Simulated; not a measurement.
# BeSe− (quartet): PBE, r2SCAN, B97M-V, PBE0, B3LYP, wB97M-V over vertical spin and charge gaps, aug-cc-pVDZ

Aim: run BeSe− (quartet) with these functionals over vertical spin and charge gaps, and hold them against the top wave-function level at the same points.

The runs use an electronic-structure code, Gaussian basis; aug-cc-pVDZ, all electrons in the functionals.

Plan: PBE, r2SCAN, B97M-V, PBE0, B3LYP, wB97M-V, at charge -1, quartet; charge -1, doublet; charge -1, sextet; charge 0, triplet; charge 0, quintet (not every functional at every point).

31 further runs of the same task are left out: 10 for a known fault of the program, 1 for a mislabelled method, 10 that didn't finish, 10 set aside as unsound or not needed.

## Step 1: What is computed

The geometry is a PBE0/def2-TZVPD stationary point (not a proven minimum). No spin-orbit coupling is included. The filled d shell of Se may be among the frozen orbitals whatever the setting's name suggests; the logs give the count.

2 atoms, charge -1, spin multiplicity 4.

Atoms are counted from 1 here; the program's logs count them from 0.

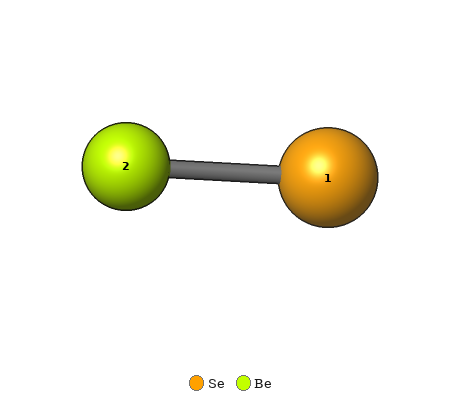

The structure; selenium orange, beryllium green; atoms are numbered from 1 in the order of the file.

No dispersion term is added; B97M-V, wB97M-V hold VV10 nonlocal correlation. B3LYP takes the VWN-RPA correlation.

The geometry shown and the zero of energy belong to the point charge -1, quartet. The yardstick, UCCSD(T), and other wave-function levels (R restricted, U unrestricted, valence and pair active spaces) come from earlier runs.

## Step 2: PBE, charge -1, quartet

The input, in.yaml:

```yaml
crystal:
  periodic: [false, false, false]
  atoms:
    - {symbol: Se, position_ang: [0.000000, 0.000000, 0.000000]}
    - {symbol: Be, position_ang: [0.000000, 0.000000, 2.170800]}
basis:
  gaussian: {orbitals: aug-cc-pVDZ}
total_charge: -1
magnetization: {spin_polarized: true, initial_magnetization: 3}
hamiltonian: {xc: {name: PBE}}
output: {orbitals: {seedname: orbitals}}
```

The run is started by

```bash
dft run in.yaml --threads 1 --pin off --events-out ev --progress --plain --max-ram 2393MiB
```

Log, cut to the lines that bear on the results:

```text
Functional definition: PBE
  name "PBE"
  cite "Perdew, Burke & Ernzerhof, Phys. Rev. Lett. 77, 3865 (1996) doi:10.1103/PhysRevLett.77.3865"
  parent pbe
[...]
608 factors; their error is unknown
[...]
mean field -65737.89967261 eV, -2415.8232542198 hartree, gradient 7.5e-6 eV, S^2 3.752707; 16 other end points of the search recorded, 0 dependent functions left out
reference -65737.89971009 eV, -2415.8232555969 hartree; 21, 18 occupied and 38, 41 virtual orbitals, 608 factors
Total energy: -65737.89971009 eV, -2415.8232555969 hartree
```

Wall time 19 s (1 thread of Arm Neoverse V1, shared host).

From the report: ⟨S²⟩ of the determinant 3.753 (pure quartet: 3.75).

## Step 3: PBE, charge -1, doublet

in.yaml, as its differences from that of step 2:

```diff
@@ -8,3 +8,3 @@
 total_charge: -1
-magnetization: {spin_polarized: true, initial_magnetization: 3}
+magnetization: {spin_polarized: true, initial_magnetization: 1}
 hamiltonian: {xc: {name: PBE}}
```

Launched as before.

Log, cut to the lines that bear on the results:

```text
Functional definition: PBE
  name "PBE"
  cite "Perdew, Burke & Ernzerhof, Phys. Rev. Lett. 77, 3865 (1996) doi:10.1103/PhysRevLett.77.3865"
  parent pbe
[...]
608 factors; their error is unknown
[...]
mean field -65740.62595226 eV, -2415.9234431489 hartree, gradient 1.7e-5 eV, S^2 0.757562; 3 other end points of the search recorded, 0 dependent functions left out
reference -65740.62600237 eV, -2415.9234449903 hartree; 20, 19 occupied and 39, 40 virtual orbitals, 608 factors
Total energy: -65740.62600237 eV, -2415.9234449903 hartree
```

Wall time 3.2 s (1 thread of Arm Neoverse V1, shared host).

From the report: ⟨S²⟩ of the determinant 0.758 (pure doublet: 0.75).

From charge -1, quartet: -2.726 eV.

## Step 4: PBE, charge -1, sextet

in.yaml, as its differences from that of step 3:

```diff
@@ -8,3 +8,3 @@
 total_charge: -1
-magnetization: {spin_polarized: true, initial_magnetization: 1}
+magnetization: {spin_polarized: true, initial_magnetization: 5}
 hamiltonian: {xc: {name: PBE}}
```

Same command.

Log, cut to the lines that bear on the results:

```text
Functional definition: PBE
  name "PBE"
  cite "Perdew, Burke & Ernzerhof, Phys. Rev. Lett. 77, 3865 (1996) doi:10.1103/PhysRevLett.77.3865"
  parent pbe
[...]
608 factors; their error is unknown
[...]
mean field -65733.60277365 eV, -2415.6653460954 hartree, gradient 3.4e-6 eV, S^2 8.752120; 13 other end points of the search recorded, 0 dependent functions left out
reference -65733.60280678 eV, -2415.6653473128 hartree; 22, 17 occupied and 37, 42 virtual orbitals, 608 factors
Total energy: -65733.60280678 eV, -2415.6653473128 hartree
```

It took 13 s on 1 thread of Arm Neoverse V1, shared host.

From the report: ⟨S²⟩ of the determinant 8.752 (pure sextet: 8.75).

From charge -1, quartet: +4.297 eV.

## Step 5: PBE, charge 0, triplet

in.yaml, as its differences from that of step 4:

```diff
@@ -7,4 +7,3 @@
   gaussian: {orbitals: aug-cc-pVDZ}
-total_charge: -1
-magnetization: {spin_polarized: true, initial_magnetization: 5}
+magnetization: {spin_polarized: true, initial_magnetization: 2}
 hamiltonian: {xc: {name: PBE}}
```

Same command.

Log, cut to the lines that bear on the results:

```text
Functional definition: PBE
  name "PBE"
  cite "Perdew, Burke & Ernzerhof, Phys. Rev. Lett. 77, 3865 (1996) doi:10.1103/PhysRevLett.77.3865"
  parent pbe
[...]
608 factors; their error is unknown
[...]
mean field -65737.76605618 eV, -2415.8183439062 hartree, gradient 4.3e-5 eV, S^2 2.002616; 3 other end points of the search recorded, 0 dependent functions left out
reference -65737.76610604 eV, -2415.8183457386 hartree; 20, 18 occupied and 39, 41 virtual orbitals, 608 factors
Total energy: -65737.76610604 eV, -2415.8183457386 hartree
```

It took 2.5 s on 1 thread of Arm Neoverse V1, shared host.

From the report: ⟨S²⟩ of the determinant 2.003 (pure triplet: 2.00).

From charge -1, quartet: +0.134 eV.

## Step 6: PBE, charge 0, quintet

in.yaml, as its differences from that of step 5:

```diff
@@ -7,3 +7,3 @@
   gaussian: {orbitals: aug-cc-pVDZ}
-magnetization: {spin_polarized: true, initial_magnetization: 2}
+magnetization: {spin_polarized: true, initial_magnetization: 4}
 hamiltonian: {xc: {name: PBE}}
```

Launched as before.

Log, cut to the lines that bear on the results:

```text
Functional definition: PBE
  name "PBE"
  cite "Perdew, Burke & Ernzerhof, Phys. Rev. Lett. 77, 3865 (1996) doi:10.1103/PhysRevLett.77.3865"
  parent pbe
[...]
608 factors; their error is unknown
[...]
mean field -65733.53337482 eV, -2415.6627957355 hartree, gradient 1.0e-5 eV, S^2 6.002200; 5 other end points of the search recorded, 0 dependent functions left out
reference -65733.53346100 eV, -2415.6627989025 hartree; 21, 17 occupied and 38, 42 virtual orbitals, 608 factors
Total energy: -65733.53346100 eV, -2415.6627989025 hartree
```

It took 4.7 s on 1 thread of Arm Neoverse V1, shared host.

From the report: ⟨S²⟩ of the determinant 6.002 (pure quintet: 6.00).

From charge -1, quartet: +4.366 eV.

## Step 7: r2SCAN, charge -1, quartet

The input, in.yaml:

```yaml
crystal:
  periodic: [false, false, false]
  atoms:
    - {symbol: Se, position_ang: [0.000000, 0.000000, 0.000000]}
    - {symbol: Be, position_ang: [0.000000, 0.000000, 2.170800]}
basis:
  gaussian: {orbitals: aug-cc-pVDZ}
total_charge: -1
magnetization: {spin_polarized: true, initial_magnetization: 3}
hamiltonian: {xc: {name: r2SCAN}}
```

The command is unchanged.

Log, cut to the lines that bear on the results:

```text
Functional definition: r2SCAN
  name "r2SCAN"
  cite "Furness, Kaplan, Ning, Perdew & Sun, J. Phys. Chem. Lett. 11, 8208 (2020) doi:10.1021/acs.jpclett.0c02405"
  cite "Furness, Kaplan, Ning, Perdew & Sun, J. Phys. Chem. Lett. 11, 9248 (2020) doi:10.1021/acs.jpclett.0c03077"
  parent r2scan
[...]
608 factors; their error is unknown
[...]
mean field -65748.04293923 eV, -2416.1960123927 hartree, gradient 1.0e-5 eV, S^2 3.755317; 12 other end points of the search recorded, 0 dependent functions left out
reference -65748.04307997 eV, -2416.1960175645 hartree; 21, 18 occupied and 38, 41 virtual orbitals, 608 factors
Total energy: -65748.04307997 eV, -2416.1960175645 hartree
```

It took 34 s on 1 thread of Arm Neoverse V1, shared host.

From the report: ⟨S²⟩ of the determinant 3.755 (pure quartet: 3.75).

## Step 8: r2SCAN, charge -1, doublet

in.yaml, as its differences from that of step 7:

```diff
@@ -8,3 +8,3 @@
 total_charge: -1
-magnetization: {spin_polarized: true, initial_magnetization: 3}
+magnetization: {spin_polarized: true, initial_magnetization: 1}
 hamiltonian: {xc: {name: r2SCAN}}
```

Launched as before.

Log, cut to the lines that bear on the results:

```text
Functional definition: r2SCAN
  name "r2SCAN"
  cite "Furness, Kaplan, Ning, Perdew & Sun, J. Phys. Chem. Lett. 11, 8208 (2020) doi:10.1021/acs.jpclett.0c02405"
  cite "Furness, Kaplan, Ning, Perdew & Sun, J. Phys. Chem. Lett. 11, 9248 (2020) doi:10.1021/acs.jpclett.0c03077"
  parent r2scan
[...]
608 factors; their error is unknown
[...]
mean field -65750.74822154 eV, -2416.2954296839 hartree, gradient 7.5e-5 eV, S^2 0.758218; 0 other end points of the search recorded, 0 dependent functions left out
reference -65750.74827999 eV, -2416.2954318319 hartree; 20, 19 occupied and 39, 40 virtual orbitals, 608 factors
Total energy: -65750.74827999 eV, -2416.2954318319 hartree
```

It took 4.2 s on 1 thread of Arm Neoverse V1, shared host.

From the report: ⟨S²⟩ of the determinant 0.758 (pure doublet: 0.75).

From charge -1, quartet: -2.705 eV.

## Step 9: r2SCAN, charge -1, sextet

in.yaml, as its differences from that of step 8:

```diff
@@ -8,3 +8,4 @@
 total_charge: -1
-magnetization: {spin_polarized: true, initial_magnetization: 1}
+magnetization: {spin_polarized: true, initial_magnetization: 5}
 hamiltonian: {xc: {name: r2SCAN}}
+output: {forces: true}
```

Same command.

Log, cut to the lines that bear on the results:

```text
Functional definition: r2SCAN
  name "r2SCAN"
  cite "Furness, Kaplan, Ning, Perdew & Sun, J. Phys. Chem. Lett. 11, 8208 (2020) doi:10.1021/acs.jpclett.0c02405"
  cite "Furness, Kaplan, Ning, Perdew & Sun, J. Phys. Chem. Lett. 11, 9248 (2020) doi:10.1021/acs.jpclett.0c03077"
  parent r2scan
[...]
608 factors; their error is unknown
[...]
mean field -65743.74628450 eV, -2416.0381132436 hartree, gradient 1.1e-5 eV, S^2 8.754867; 13 other end points of the search recorded, 0 dependent functions left out
[...]
reference -65743.74641030 eV, -2416.0381178666 hartree; 22, 17 occupied and 37, 42 virtual orbitals, 608 factors
Total energy: -65743.74641030 eV, -2416.0381178666 hartree
Atom 0 at     0.000000     0.000000     0.000000 Å, force    -0.000000    -0.000000    -1.711157 eV/Å
Atom 1 at     0.000000     0.000000     2.170800 Å, force    -0.000000    -0.000000     1.711157 eV/Å
Dipole moment:     0.000000    -0.000000    -2.861418 e Å
```

It took 30 s on 1 thread of Arm Neoverse V1, shared host.

From the report: ⟨S²⟩ of the determinant 8.755 (pure sextet: 8.75).

From charge -1, quartet: +4.297 eV.

## Step 10: r2SCAN, charge 0, triplet

in.yaml, as its differences from that of step 9:

```diff
@@ -7,4 +7,3 @@
   gaussian: {orbitals: aug-cc-pVDZ}
-total_charge: -1
-magnetization: {spin_polarized: true, initial_magnetization: 5}
+magnetization: {spin_polarized: true, initial_magnetization: 2}
 hamiltonian: {xc: {name: r2SCAN}}
```

Launched as before.

Log, cut to the lines that bear on the results:

```text
Functional definition: r2SCAN
  name "r2SCAN"
  cite "Furness, Kaplan, Ning, Perdew & Sun, J. Phys. Chem. Lett. 11, 8208 (2020) doi:10.1021/acs.jpclett.0c02405"
  cite "Furness, Kaplan, Ning, Perdew & Sun, J. Phys. Chem. Lett. 11, 9248 (2020) doi:10.1021/acs.jpclett.0c03077"
  parent r2scan
[...]
608 factors; their error is unknown
[...]
mean field -65747.94049242 eV, -2416.1922475416 hartree, gradient 5.9e-5 eV, S^2 2.005503; 1 other end points of the search recorded, 0 dependent functions left out
[...]
reference -65747.94051700 eV, -2416.1922484449 hartree; 20, 18 occupied and 39, 41 virtual orbitals, 608 factors
Total energy: -65747.94051700 eV, -2416.1922484449 hartree
Atom 0 at     0.000000     0.000000     0.000000 Å, force    -0.000000    -0.000000     1.032682 eV/Å
Atom 1 at     0.000000     0.000000     2.170800 Å, force     0.000000    -0.000000    -1.032682 eV/Å
Dipole moment:     0.000000     0.000000     0.188816 e Å
```

Wall time 6 s (1 thread of Arm Neoverse V1, shared host).

From the report: ⟨S²⟩ of the determinant 2.006 (pure triplet: 2.00).

From charge -1, quartet: +0.103 eV.

## Step 11: r2SCAN, charge 0, quintet

in.yaml, as its differences from that of step 10:

```diff
@@ -7,4 +7,3 @@
   gaussian: {orbitals: aug-cc-pVDZ}
-magnetization: {spin_polarized: true, initial_magnetization: 2}
+magnetization: {spin_polarized: true, initial_magnetization: 4}
 hamiltonian: {xc: {name: r2SCAN}}
-output: {forces: true}
```

Launched as before.

Log, cut to the lines that bear on the results:

```text
Functional definition: r2SCAN
  name "r2SCAN"
  cite "Furness, Kaplan, Ning, Perdew & Sun, J. Phys. Chem. Lett. 11, 8208 (2020) doi:10.1021/acs.jpclett.0c02405"
  cite "Furness, Kaplan, Ning, Perdew & Sun, J. Phys. Chem. Lett. 11, 9248 (2020) doi:10.1021/acs.jpclett.0c03077"
  parent r2scan
[...]
608 factors; their error is unknown
[...]
mean field -65743.72506761 eV, -2416.0373335375 hartree, gradient 1.9e-5 eV, S^2 6.004947; 3 other end points of the search recorded, 0 dependent functions left out
reference -65743.72515165 eV, -2416.0373366256 hartree; 21, 17 occupied and 38, 42 virtual orbitals, 608 factors
Total energy: -65743.72515165 eV, -2416.0373366256 hartree
```

It took 6.5 s on 1 thread of Arm Neoverse V1, shared host.

From the report: ⟨S²⟩ of the determinant 6.005 (pure quintet: 6.00).

From charge -1, quartet: +4.318 eV.

## Step 12: B97M-V, charge -1, quartet

in.yaml, as its differences from that of step 11:

```diff
@@ -7,3 +7,4 @@
   gaussian: {orbitals: aug-cc-pVDZ}
-magnetization: {spin_polarized: true, initial_magnetization: 4}
-hamiltonian: {xc: {name: r2SCAN}}
+total_charge: -1
+magnetization: {spin_polarized: true, initial_magnetization: 3}
+hamiltonian: {xc: {name: B97M-V}}
```

Same command.

Log, cut to the lines that bear on the results:

```text
Functional definition: B97M-V
  name "B97M-V"
  cite "Mardirossian & Head-Gordon, J. Chem. Phys. 142, 074111 (2015) doi:10.1063/1.4907719"
  cite "Becke, J. Chem. Phys. 107, 8554 (1997) doi:10.1063/1.475007"
  cite "Vydrov & Van Voorhis, J. Chem. Phys. 133, 244103 (2010) doi:10.1063/1.3521275"
  # Of w^i u^j: cxij and so on, Table III.
[...]
  gx(w, u) = cx00 + cx01*u + cx02*u^2 + (cx10 + cx11*u)*w
[...]
  gos(w, u) = cos00 + cos01*u + cos03*u^3 + cos10*w + cos32*w^3*u^2
[...]
      + integral(e_c_pw_mod_opposite_spin*gos(b97_w_opposite, b97_u_opposite)) + vv10(b, c)
608 factors; their error is unknown
[...]
mean field -65737.00191990 eV, -2415.7902624161 hartree, gradient 6.6e-6 eV, S^2 3.754776; 15 other end points of the search recorded, 0 dependent functions left out
reference -65737.00199264 eV, -2415.7902650893 hartree; 21, 18 occupied and 38, 41 virtual orbitals, 608 factors
Total energy: -65737.00199264 eV, -2415.7902650893 hartree
```

Run time: 2 min. Hardware: 1 thread of Arm Neoverse V1, shared host.

From the report: ⟨S²⟩ of the determinant 3.755 (pure quartet: 3.75).

## Step 13: B97M-V, charge -1, doublet

in.yaml, as its differences from that of step 12:

```diff
@@ -8,3 +8,3 @@
 total_charge: -1
-magnetization: {spin_polarized: true, initial_magnetization: 3}
+magnetization: {spin_polarized: true, initial_magnetization: 1}
 hamiltonian: {xc: {name: B97M-V}}
```

Launched as before.

Log, cut to the lines that bear on the results:

```text
Functional definition: B97M-V
  name "B97M-V"
  cite "Mardirossian & Head-Gordon, J. Chem. Phys. 142, 074111 (2015) doi:10.1063/1.4907719"
  cite "Becke, J. Chem. Phys. 107, 8554 (1997) doi:10.1063/1.475007"
  cite "Vydrov & Van Voorhis, J. Chem. Phys. 133, 244103 (2010) doi:10.1063/1.3521275"
  # Of w^i u^j: cxij and so on, Table III.
[...]
  gx(w, u) = cx00 + cx01*u + cx02*u^2 + (cx10 + cx11*u)*w
[...]
  gos(w, u) = cos00 + cos01*u + cos03*u^3 + cos10*w + cos32*w^3*u^2
[...]
      + integral(e_c_pw_mod_opposite_spin*gos(b97_w_opposite, b97_u_opposite)) + vv10(b, c)
608 factors; their error is unknown
[...]
mean field -65739.63416542 eV, -2415.8869956546 hartree, gradient 3.5e-5 eV, S^2 0.760780; 3 other end points of the search recorded, 0 dependent functions left out
reference -65739.63425410 eV, -2415.8869989137 hartree; 20, 19 occupied and 39, 40 virtual orbitals, 608 factors
Total energy: -65739.63425410 eV, -2415.8869989137 hartree
```

It took 16 s on 1 thread of Arm Neoverse V1, shared host.

From the report: ⟨S²⟩ of the determinant 0.761 (pure doublet: 0.75).

From charge -1, quartet: -2.632 eV.

[end of part 1 of 3]
